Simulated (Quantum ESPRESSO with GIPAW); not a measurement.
# How far the functional moves the shieldings of RbCaH₃

RbCaH₃ in the cubic space group Pm3̄m. The magnetic shielding tensors come from the GIPAW calculations (PBEsol, PBE and revPBE, Quantum ESPRESSO), after the atoms had been relaxed in the given cell. Atoms, cutoff and mesh are the same in all of them. The shieldings leave out the macroscopic shape term, which is the same for all sites.

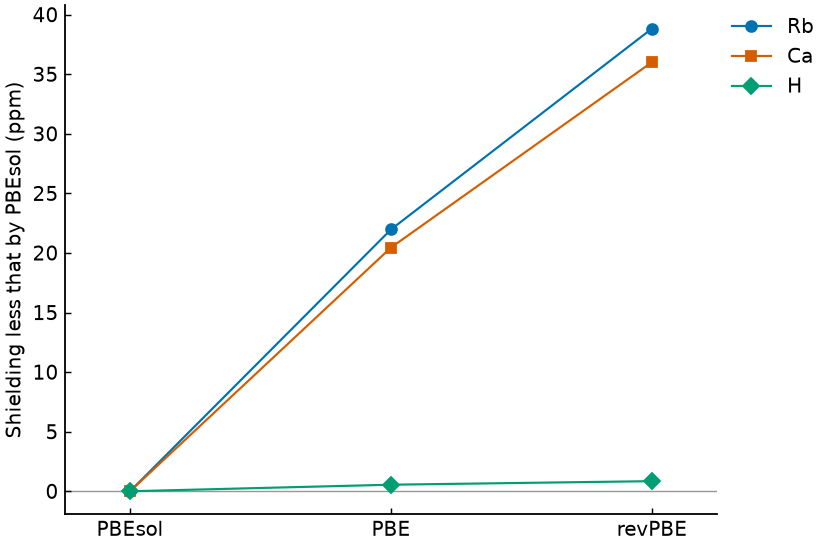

```
site                            neighbours  PBEsol (ppm)  PBE (ppm)  revPBE (ppm)
  Rb                        12 H at 3.22 Å        3095.1     3117.1        3133.9
  Ca                       six H at 2.27 Å         934.5      955.0         970.5
   H  two Ca and four Rb at 2.27 to 3.22 Å         20.91      21.46         21.75
```

Rb answers most to the functional: its shielding spans 38.8 ppm, that of H only 0.85 ppm. A reference compound computed with the same functional takes up part of such changes, so shifts agree better than shieldings.

Measured cost of this study's runs, whether or not they are used above (RbCaH3, 5 atoms, k-mesh 5×5×5, cutoff 55 Ry), all on 2 MPI ranks of Arm Neoverse N1, shared host:

| program | run | level | wall time |
| --- | --- | --- | --- |
| Quantum ESPRESSO's pw.x | SCF | PBE+D3(BJ) | 64 s |
| Quantum ESPRESSO's gipaw.x | NMR shieldings | PBE+D3(BJ) | 5.3 min |
| Quantum ESPRESSO's pw.x | SCF | revPBE+D3(BJ) | 50 s |
| Quantum ESPRESSO's gipaw.x | NMR shieldings | revPBE+D3(BJ) | 5.4 min |
| Quantum ESPRESSO's pw.x | SCF | PBEsol+D3(BJ) | 51 s |
| Quantum ESPRESSO's gipaw.x | NMR shieldings | PBEsol+D3(BJ) | 5 min |

Each time is that of one step. Some steps read the files of earlier runs, which need not all be listed here.

[This study's Quantum ESPRESSO runs used a patched development version (8.0dev).]
